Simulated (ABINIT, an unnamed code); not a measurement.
Two runs on PtSe2 (P-3m1).

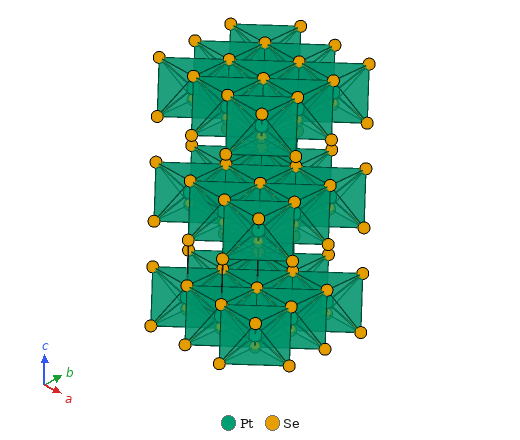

The structure (platinum teal, selenium orange). 2×2×2 cells are drawn. Some periodic images of atoms are drawn too.

It takes space group P-3m1 (No. 164, trigonal). Conventional cell: a = 3.717 Å, b = 3.717 Å, c = 5.820 Å, α = 90.00°, β = 90.00°, γ = 120.00°. Pt has 6 Se at 2.52 Å nearest. Nearest to Se lie 3 Pt at 2.52 Å. Farther neighbours and most contacts between anions are not listed.

```xyz
3
Lattice="3.7173 0.0000 0.0000 -1.8587 3.2193 0.0000 0.0000 0.0000 5.8201" Properties=species:S:1:pos:R:3 pbc="T T T"
Pt    0.0000    0.0000    0.0000
Se    1.8587    1.0731    4.5083
Se    0.0000    2.1462    1.3118
```

The cell and positions are those that the Materials Project relaxed with its own functionals (PBE, PBE+U or r2SCAN), kept fixed. Spin-orbit coupling is left out unless a run names it.

The first (ABINIT, G0W0 on PBE, norm-conserving files, 3×3×2 mesh, 215 bands, screening to 176.9 eV, Godby-Needs plasmon pole) moved the gap on the mesh from 0.74 eV to 1.55 eV.

**Question.** What gap does the second give (ABINIT, one-shot COHSEX on PBE, norm-conserving files, 3×3×2 mesh, 215 bands, screening to 176.9 eV, static)?

1.75 eV, that is +0.20 eV from the first. The static limit lacks the factor Z and usually overshoots.

In the one-shot COHSEX run levels were corrected at 3 k points alone, so a gap called «on the mesh» is the least over those, and an edge elsewhere would be missed.

A denser mesh or path gives a starting gap of 0.60 eV: the GW mesh misses a band edge, so its gaps are not the fundamental one.

Wall times in the study that this comes from, which may hold more runs than are used here (ABINIT, PBE, PtSe2, 3 atoms, cutoff 48 Ha), all on 8 MPI ranks of Intel Xeon Platinum 8488C (Sapphire Rapids), shared host:

| run | k-mesh | bands | screening cutoff | frequencies | wall time |
| --- | --- | --- | --- | --- | --- |
| SCF | 6×6×4 | – | – | – | 47 s |
| states at fixed density | 3×3×2 | 528 | – | – | 7.5 min |
| screening | 3×3×2 | 215 | 6.5 Ha | plasmon pole | 53 s |
| G0W0 self-energy | 3×3×2 | 215 | 6.5 Ha | plasmon pole | 22 s |
| one-shot COHSEX self-energy | 3×3×2 | 215 | 6.5 Ha | – | 5.7 s |

Each time is that of one step. Some steps read the files of earlier runs, which need not all be listed here.

[Paths, hosts, dates, memory and timing lines, banners, echoed tables and standing remarks are left out of the program output.]

[Logs are printed without paths, hosts, clocks, repeated set-up lines and the standing remarks that a program may print on its own settings, such as how far it seeks lower states.]

[Runs of the session that timed out or met a known fault of the program may be left out.]

[Hosts, paths, dates, database ids (printed as entryN), source tags and the programs' standing remarks are cut or masked in the printed files.]

[G0W0 gaps are taken among the corrected bands and points alone; a level outside them can change the order at an edge.]

[Where the unnamed code stands beside ABINIT at settings called matched, ABINIT's density can come from a denser mesh and the files from another edition; pairs whose starting gaps differed by over 0.03 eV were left out, so agreement reads better than it is.]
